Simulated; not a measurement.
## N_H (−2) in a 96-atom cell of MgH2 (Pbcn)

How does the lattice of MgH2 (Pbcn) respond to N_H at charge −2, and which states lie at the filling edge? The model is a cell of 96 host atoms with 1 H taken out and 1 N put in.

Main program and level: unnamed code; plane-wave PAW DFT, LDA; relaxation and single points of a defect supercell at fixed charge in a uniform background.

**1. The structure**

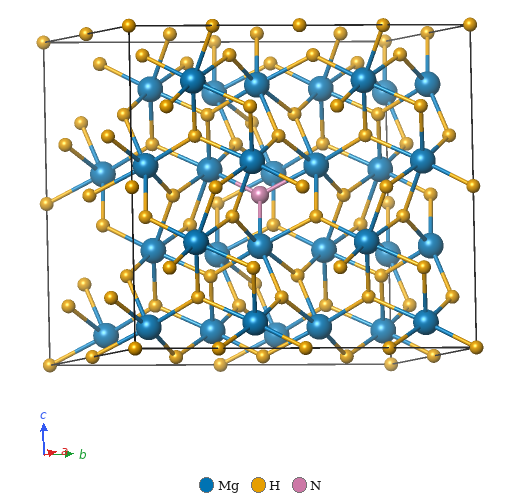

The cell as given, slightly off an axis (magnesium blue, hydrogen orange, nitrogen pink). Bonds to atoms that aren't drawn are left out. Some periodic images of atoms are drawn too.

The cell holds 96 atoms: 32 Mg, 63 H and 1 N. Its edges and angles: a = 8.841 Å, b = 10.679 Å, c = 9.686 Å, α = 90.0°, β = 90.0°, γ = 90.0°. It derives from MgH2 (space group Pbcn). Nearest the centre at fractional (0.635, 0.447, 0.539): N68 at 0.00 Å, Mg62 at 1.88 Å, Mg49 at 1.92 Å, Mg87 at 1.97 Å, H81 at 2.45 Å, H65 at 2.63 Å, H84 at 2.67 Å, H96 at 2.67 Å. The cell carries charge −2.

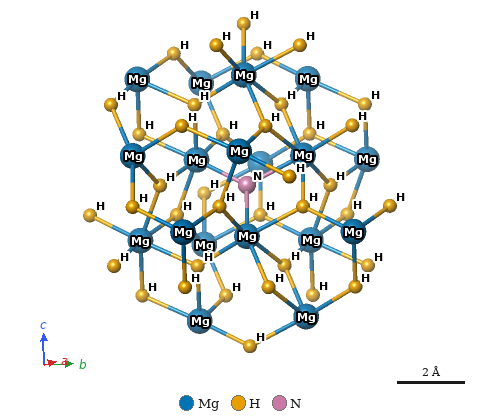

The atoms within 5 Å of the centre.

Known beforehand: the electronic dielectric constant, (4.33, 4.44, 4.44), and the static one, (11.73, 11.23, 11.76), computed on the host (DFPT, LDA).

The cell's shortest repeat is 8.8 Å.

**2. Geometry, LDA**

Each atom starts 0.08 Å or so off its site in a random direction. Forces are taken at one point at (¼, ¼, ¼). The cell holds 2 electrons more than the neutral one, with a uniform background that keeps it neutral on the whole.

File qm2.relax/input.yaml:

```yaml
crystal:
  lattice:
    - [4.42042251, 0.0, 0.0]
    - [0.0, 5.33945801, 0.0]
    - [0.0, 0.0, 4.84296315]
  atoms:
    - { symbol: Mg, position: [0.5, 0.83082507, 0.75] }
    - { symbol: Mg, position: [0.0, 0.66917493, 0.25] }
    - { symbol: Mg, position: [0.5, 0.16917493, 0.25] }
    - { symbol: Mg, position: [0.0, 0.33082507, 0.75] }
    - { symbol: H, position: [0.73034228, 0.89426381, 0.42105885] }
    - { symbol: H, position: [0.23034228, 0.60573619, 0.57894115] }
    - { symbol: H, position: [0.76965772, 0.60573619, 0.92105885] }
    - { symbol: H, position: [0.26965772, 0.89426381, 0.07894115] }
    - { symbol: H, position: [0.73034228, 0.10573619, 0.92105885] }
    - { symbol: H, position: [0.23034228, 0.39426381, 0.07894115] }
    - { symbol: H, position: [0.76965772, 0.39426381, 0.42105885] }
    - { symbol: H, position: [0.26965772, 0.10573619, 0.57894115] }
  supercell: [2, 2, 2]
  defects: [{ substitution: { at: 67, symbol: "N" } }]
total_charge: -2
basis:
  ecutwfc: 420
  xc_grid: 2
hamiltonian:
  xc: lda
kpoints:
  mp_grid: { grid: [1, 1, 1], shift: [0.25, 0.25, 0.25] }
scf:
  occupations: { method: fixed }
  max_iter: 100
output:
  forces: true
  charged_corrections:
    epsilon: [4.33, 4.44, 4.44]
    static_epsilon: [11.73, 11.23, 11.76]
relax:
  f_tol: 0.01
  max_steps: 80
  random_displacement: { amplitude: 0.08, seed: 3376 }
checkpoint:
  write: "../qm2.relax.run"
  compress: false
  write_wavefunctions: true
  write_every: 100000
```

Run with:

```
$ dft run input.yaml --threads 4 --pin off --max-ram 6594MiB --backend cpu --events-out ev --progress --plain --runs-dir out
```

Numbers of over 12 decimals in the logs are rounded to 6 here.

The program printed:

```text
[... repeated set-up lines and file paths are left out, and long positions are rounded to six places ...]
Engine: dft, aarch64-unknown-linux-gnu
Pseudopotentials: kind: paw
Pseudopotential: Mg, paw, valence charge 10, recommended cutoff 420 eV (normal), Mg.paw
Pseudopotential: H, paw, valence charge 1, recommended cutoff 420 eV (normal), H.paw
Pseudopotential: N, paw, valence charge 5, recommended cutoff 420 eV (normal), N.paw
Functional definition: SPW92
  exchange = slater_x
  correlation = pw_c
Crystal: 96 atoms, lattice volume = 914.455 Å³
Basis set: ecut = 420 eV, 17855 PW (Γ), exchange–correlation on 120×144×144 points (8 copies of the dense FFT grid, shifted against one another)
Bands: 291, of which v1, the nominal top of the filled ones, is band 195 counted from 1 (194 counted from 0)
Symmetry: 1 space group operations
k-points: 1
Non-local potential: Mg, projectors of the file, l = 0: 3, l = 1: 2, l = 2: 1
Non-local potential: H, projectors of the file, l = 0: 2, l = 1: 1
Non-local potential: N, projectors of the file, l = 0: 2, l = 1: 2, l = 2: 1
PAW form: soft (Blöchl's): semilocal exchange-correlation on the pseudo side does not see the compensation charge
PAW frozen core: Mg, regenerated for the run's functional, and the local potential with it (the file was generated under x = pbe(κ = 0.804, μ = 0.219515), c = pbe(β = 0.066725))
PAW frozen core: N, regenerated for the run's functional, and the local potential with it (the file was generated under x = pbe(κ = 0.804, μ = 0.219515), c = pbe(β = 0.066725))
PAW one-centre angular grid: Mg, 110 points (default); XC on 64 Gauss nodes
PAW one-centre angular grid: H, 110 points (default); XC on 64 Gauss nodes
PAW one-centre angular grid: N, 110 points (default); XC on 64 Gauss nodes
Initial density: superposition of atomic densities (neutral atoms scaled as one to the charged cell's electrons: chi_scale 0, normalization atom), corrected by the library's trained network
Initial wavefunctions: pseudopotential atomic-orbital guess
Functional: x = slater, c = lda
SCF iter   1: F=—  HF=-62217.362902 eV  |F-HF|=—  |Δ(HF+E_count)|=         —  Δρ=2.22e-2  dr2=3.99e0  ethr=1.77e-3  ⟨swp⟩=5.0  Hψ=830  notcnv=0  defer=94
preconditioner: auto → Resta (q_TF=auto, 2.367 Å⁻¹)  ε∞=2.7  [insulator: Δε(μ)=2.015 eV  Ē_g=10.967 eV  n_scr=208 (ndim 8)  ℏωp=14.2 eV  f_vac=0.000  ε∞_Penn≈2.7]
SCF iter   2: F=—  HF=-62216.161516 eV  |F-HF|=—  |Δ(HF+E_count)|=    1.20e0  Δρ=1.36e-2  dr2=1.65e0  ethr=1.02e-3  ⟨swp⟩=2.0  Hψ=370  notcnv=0  defer=92
SCF iter   3: F=—  HF=-62215.987878 eV  |F-HF|=—  |Δ(HF+E_count)|=   1.74e-1  Δρ=7.74e-3  dr2=9.10e-1  ethr=4.24e-4  ⟨swp⟩=3.0  Hψ=370  notcnv=0  defer=94
SCF iter   4: F=—  HF=-62215.815768 eV  |F-HF|=—  |Δ(HF+E_count)|=   1.72e-1  Δρ=1.22e-3  dr2=1.40e-2  ethr=2.33e-4  ⟨swp⟩=2.0  Hψ=368  notcnv=0  defer=94
SCF iter   5: F=—  HF=-62215.812328 eV  |F-HF|=—  |Δ(HF+E_count)|=   3.44e-3  Δρ=2.96e-4  dr2=1.19e-3  ethr=3.59e-6  ⟨swp⟩=3.0  Hψ=401  notcnv=0  defer=94
SCF iter   6: F=—  HF=-62215.812608 eV  |F-HF|=—  |Δ(HF+E_count)|=   2.80e-4  Δρ=7.07e-5  dr2=4.92e-5  ethr=3.04e-7  ⟨swp⟩=2.0  Hψ=371  notcnv=0  defer=94
SCF iter   7: F=—  HF=-62215.812607 eV  |F-HF|=—  |Δ(HF+E_count)|=   1.24e-6  Δρ=1.79e-5  dr2=5.46e-6  ethr=1.26e-8  ⟨swp⟩=2.0  Hψ=270  notcnv=0  defer=94
SCF iter   8: F=-62215.812607 eV  HF=-62215.812607 eV  |F-HF|=8.95e-10  |Δ(HF+E_count)|=   1.72e-7  Δρ=3.54e-6  dr2=1.00e-7  ethr=6.41e-10  ⟨swp⟩=5.0  Hψ=740  notcnv=0
SCF 1 converged in 8 iterations: F = -62215.812607 eV  dr2 = 1.00e-7
  greatest PAW one-centre occupation: 1.001 electrons in one spin orbital (limit 2), on the Mg atom at site 61 (counted from 0), in its partial waves of l = 1
relax step   1: F+E_penalty+E_count = -62215.81260691 eV  Δ(F+E_penalty+E_count) = +0.000e0 eV  max|allowed force component| = 2.073e0 eV/Å  Δτ_max = 0.0000 Å  (8 SCF iters, dr2 threshold 2.50e-6 eV, accepted)
[... the SCF cycles and remarks between the steps are left out from here to the last step ...]
relax step   2: F+E_penalty+E_count = -62218.24100761 eV  Δ(F+E_penalty+E_count) = -2.428e0 eV  max|allowed force component| = 1.428e0 eV/Å  Δτ_max = 0.1913 Å  (6 SCF iters, dr2 threshold 1.00e-4 eV, accepted)
relax step   3: F+E_penalty+E_count = -62218.86877706 eV  Δ(F+E_penalty+E_count) = -6.278e-1 eV  max|allowed force component| = 8.857e-1 eV/Å  Δτ_max = 0.1945 Å  (5 SCF iters, dr2 threshold 1.00e-4 eV, accepted)
relax step   4: F+E_penalty+E_count = -62219.22789335 eV  Δ(F+E_penalty+E_count) = -3.591e-1 eV  max|allowed force component| = 3.187e-1 eV/Å  Δτ_max = 0.2000 Å  (5 SCF iters, dr2 threshold 1.00e-4 eV, accepted)
relax step   5: F+E_penalty+E_count = -62219.31065308 eV  Δ(F+E_penalty+E_count) = -8.276e-2 eV  max|allowed force component| = 7.199e-2 eV/Å  Δτ_max = 0.1418 Å  (6 SCF iters, dr2 threshold 1.32e-5 eV, accepted)
relax step   6: F+E_penalty+E_count = -62219.31848389 eV  Δ(F+E_penalty+E_count) = -7.831e-3 eV  max|allowed force component| = 1.856e-2 eV/Å  Δτ_max = 0.0649 Å  (6 SCF iters, dr2 threshold 3.24e-7 eV, accepted)
SCF iter   1: F=—  HF=-62219.319096 eV  |F-HF|=—  |Δ(HF+E_count)|=         —  Δρ=3.92e-4  dr2=1.27e-3  ethr=2.74e-6  ⟨swp⟩=5.0  Hψ=431  notcnv=0  defer=94
SCF iter   2: F=—  HF=-62219.318845 eV  |F-HF|=—  |Δ(HF+E_count)|=   2.51e-4  Δρ=2.04e-4  dr2=3.18e-4  ethr=3.26e-7  ⟨swp⟩=1.0  Hψ=299  notcnv=0  defer=94
SCF iter   3: F=—  HF=-62219.318747 eV  |F-HF|=—  |Δ(HF+E_count)|=   9.82e-5  Δρ=1.63e-5  dr2=2.86e-6  ethr=8.16e-8  ⟨swp⟩=2.0  Hψ=290  notcnv=0  defer=89
SCF iter   4: F=—  HF=-62219.319146 eV  |F-HF|=—  |Δ(HF+E_count)|=   3.99e-4  Δρ=6.45e-6  dr2=3.94e-7  ethr=7.32e-10  ⟨swp⟩=2.0  Hψ=369  notcnv=0  defer=89
SCF iter   5: F=—  HF=-62219.319146 eV  |F-HF|=—  |Δ(HF+E_count)|=   5.01e-8  Δρ=6.79e-6  dr2=5.45e-7  ethr=2.56e-11  ⟨swp⟩=5.0  Hψ=819  notcnv=0
SCF iter   6: F=-62219.319146 eV  HF=-62219.319146 eV  |F-HF|=4.17e-8  |Δ(HF+E_count)|=   9.09e-8  Δρ=2.00e-6  dr2=4.78e-8  ethr=2.56e-11  ⟨swp⟩=2.0  Hψ=759  notcnv=0
SCF 7 converged in 6 iterations: F = -62219.319146 eV  dr2 = 4.78e-8
relax step   7: F+E_penalty+E_count = -62219.31914570 eV  Δ(F+E_penalty+E_count) = -6.618e-4 eV  max|allowed force component| = 5.256e-3 eV/Å  Δτ_max = 0.0090 Å  (6 SCF iters, accepted)
NSCF: frozen V_eff on 1 k-points
the band table was solved once a step of the walk had ended and its energy, with any forces and stress, was formed, with the checks that follow a solve (1356 applications of the Hamiltonian). They found nothing against the state; [...]
SCF converged after 6 iterations
Free energy (F): -62219.319146 eV
Harris-Foulkes:  -62219.319146 eV  (|F-HF|=4.17e-8)
Internal energy: -62219.319146 eV  (E = F + TS)
E sigma→0 (E₀):  -62219.319146 eV
Fermi energy:    3.705536 eV
--- Per-component energies (eV) ---
  E_band       = -11801.069274
  E_kinetic    = 3463.752026
  E_local      = -54563.452594  (includes V_loc(G=0)·N_el)
  E_nonlocal   = 3208.161764
  E_hartree    = 19544.579995
  E_xc         = -1572.220486
  E_vxc        = -2046.230385  (∫ρ·V_xc dr)
  E_paw        = -8816.672601  (= ΣΔE_a)
  E_vpaw       = -952.389504  (= ΣTr[D̂ρ^β])
  E_aug_tail   = -0.076252  (compensation charges beyond the density's cutoff)
  E_ewald      = -23488.286381
  E_core_change = 4.895383  (= ΣΔE_core)
  E_smearing   = -0.000000  (= −TS)
  E_closure    = -0.000000  (closes the sum)
  E_deformation_potential = -21.567162  (in the stress; not in F)
  Σ components = -62219.319146   (vs F -62219.319146, Δ=0.00e0)
--- Forces (eV/Å), atoms counted from 1 ---
  atom   1  Mg     0.00017268    -0.00026714     0.00146318
  atom   2  Mg    -0.00000215    -0.00022931    -0.00034634
  [... 46 atoms left out ...]
  atom  49  Mg    -0.00262847     0.00140404     0.00525591
  [... 12 atoms left out ...]
  atom  62  Mg    -0.00005927    -0.00037340     0.00095309
  [... 2 atoms left out ...]
  atom  65  H      0.00113665     0.00050064     0.00139179
  [... 2 atoms left out ...]
  atom  68  N      0.00283409     0.00146166    -0.00315597
  [... 1 atom left out ...]
  atom  70  H      0.00010554    -0.00127326    -0.00003067
  [... 10 atoms left out ...]
  atom  81  H      0.00247357     0.00270065    -0.00261260
  [... 2 atoms left out ...]
  atom  84  H     -0.00009796     0.00126460     0.00025577
  [... 2 atoms left out ...]
  atom  87  Mg    -0.00222656    -0.00270246    -0.00242481
  [... 6 atoms left out ...]
  atom  94  H      0.00105314     0.00276125     0.00058616
  [... 1 atom left out ...]
  atom  96  H     -0.00119246     0.00102027     0.00118487
  max |Σ_I F_I| component: 3.97e-5 eV/Å
--- Charged-cell corrections in eV (Makov–Payne, q = -2.000 e, ε = [11.730, 11.230, 11.760]) ---
  F (periodic)     = -62219.319146  (uncorrected; the corrections below are reported, never added to it)
  E_corr1          = +0.719187  (monopole, q²α_M/2ε̄L, of the cell on which ε is isotropic)
  F Makov-Payne    = -62218.599958  (F + E_corr1; no measured alignment; for a localised charge, not one spread in a band: unchecked)
  no potential alignment in this run, which stands beside a crystal: run the host's input off dft write-host-input, and read the two finished runs by dft place-levels (neither reads a slab, a wire or a sheet, whose cell leaves a vacuum)
--- Band table (eV) ---
  k-point 0: bands = ["-70.7734", "-70.7500", "-70.7493", "-70.7461", [... 283 left out ...] "13.4720", "13.5988", "13.6428", "13.7005"]
--- Relaxed structure (7 steps of the walk, 7 accepted, 0 SCFs on fresh bases) ---
  F+E_penalty+E_count = -62219.31914570 eV   max|allowed force component| = 5.256e-3 eV/Å
  atoms:
    - { symbol: Mg, position: [0.252453, 0.414883, 0.375905] }
    - { symbol: Mg, position: [-0.001312, 0.336090, 0.127775] }
    [... 46 atoms left out ...]
    - { symbol: Mg, position: [0.732404, 0.423470, 0.378500] }
    [... 12 atoms left out ...]
    - { symbol: Mg, position: [0.500840, 0.347324, 0.616385] }
    [... 2 atoms left out ...]
    - { symbol: H, position: [0.867885, 0.451918, 0.711210] }
    [... 2 atoms left out ...]
    - { symbol: N, position: [0.587333, 0.486549, 0.516370] }
    [... 1 atom left out ...]
    - { symbol: H, position: [0.612349, 0.199817, 0.538668] }
    [... 10 atoms left out ...]
    - { symbol: H, position: [0.878578, 0.552981, 0.460749] }
    [... 2 atoms left out ...]
    - { symbol: H, position: [0.626511, 0.550459, 0.257098] }
    [... 2 atoms left out ...]
    - { symbol: Mg, position: [0.736615, 0.586559, 0.619044] }
    [... 6 atoms left out ...]
    - { symbol: H, position: [0.645472, 0.734877, 0.536838] }
    [... 1 atom left out ...]
    - { symbol: H, position: [0.646860, 0.563978, 0.802022] }
```

Wall time 62 s (4 threads of Arm Neoverse V2, shared host); peak memory 1.6 GiB; 3.9 min of CPU time.

Relaxation path:

| step | energy less that of the first step (eV) | largest force component (eV/Å) |
| --- | --- | --- |
| 1 | 0.0000 | 2.0727 |
| 2 | -2.4284 | 1.4281 |
| 3 | -3.0562 | 0.8857 |
| 4 | -3.4153 | 0.3187 |
| 5 | -3.4980 | 0.0720 |
| 6 | -3.5059 | 0.0186 |
| 7 | -3.5065 | 0.0053 |

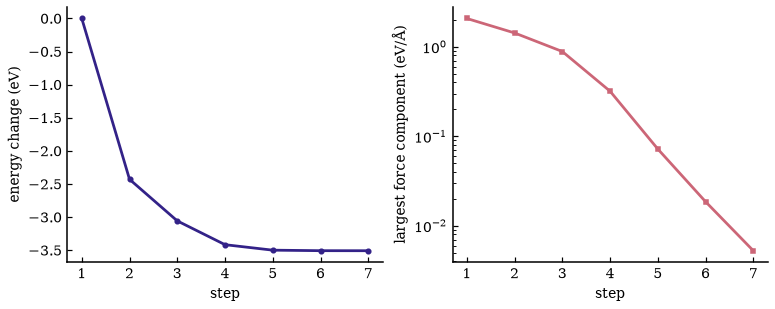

Energy and largest force along the relaxation.

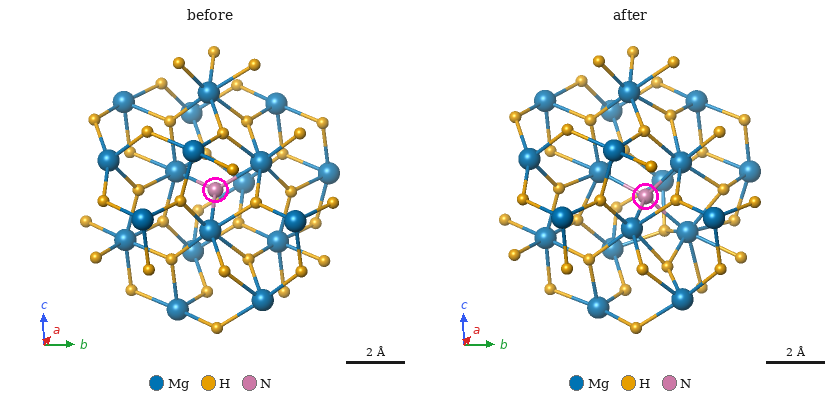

Before and after: the atoms that start within 5 Å of the centre. N68, which moves most, is ringed if it is among them.

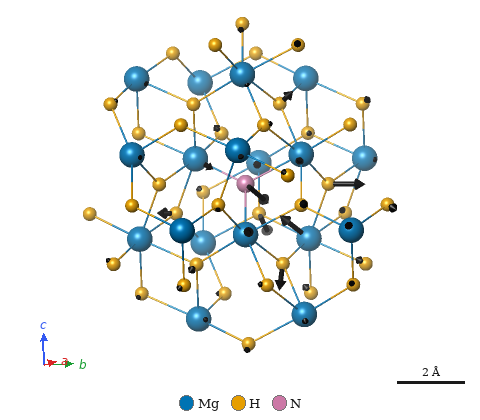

Displacements in the relaxation from the typed sites near the centre, exaggerated, the mean shift taken out; the longest in the cell stands for 0.63 Å.

The atoms that moved most (Å, from the sites as typed, ahead of the random displacement, the mean shift of all atoms taken out):

| atom | dx | dy | dz | length |
| --- | --- | --- | --- | --- |
| N68 | -0.414 | 0.417 | -0.220 | 0.627 |
| H33 | -0.469 | 0.276 | -0.251 | 0.599 |
| H94 | 0.274 | 0.399 | -0.021 | 0.484 |
| Mg76 | 0.137 | -0.373 | 0.246 | 0.467 |
| H84 | -0.068 | -0.030 | -0.310 | 0.318 |
| H7 | -0.168 | -0.167 | 0.013 | 0.238 |
| H36 | -0.121 | -0.131 | -0.128 | 0.219 |
| H96 | 0.112 | 0.115 | 0.126 | 0.204 |

The largest force component ends at 0.0053 eV/Å, within the tolerance of 0.01 eV/Å. The energy fell by 3.51 eV, counted from the randomly displaced start.

Neighbours of N68 at the end:

| atom | distance (Å) |
| --- | --- |
| Mg62 | 1.932 |
| Mg87 | 1.968 |
| Mg49 | 1.970 |
| Mg76 | 2.014 |
| H84 | 2.625 |
| H94 | 2.708 |
| H81 | 2.725 |
| H33 | 2.749 |

(Continued in part 2 of 2.)

[Logs are printed without paths, hosts, clocks, repeated set-up lines and the standing remarks that a program may print on its own settings, such as how far it seeks lower states.]

[Hosts, paths, dates, database ids (printed as entryN), source tags and the programs' standing remarks are cut or masked in the printed files.]

[A defect's name tells the site on which it was built; relaxed atoms can leave that site.]

[For some hosts the program warned that the k-mesh of the response run may be too coarse for force constants and the static dielectric constant; such warnings are not shown here.]
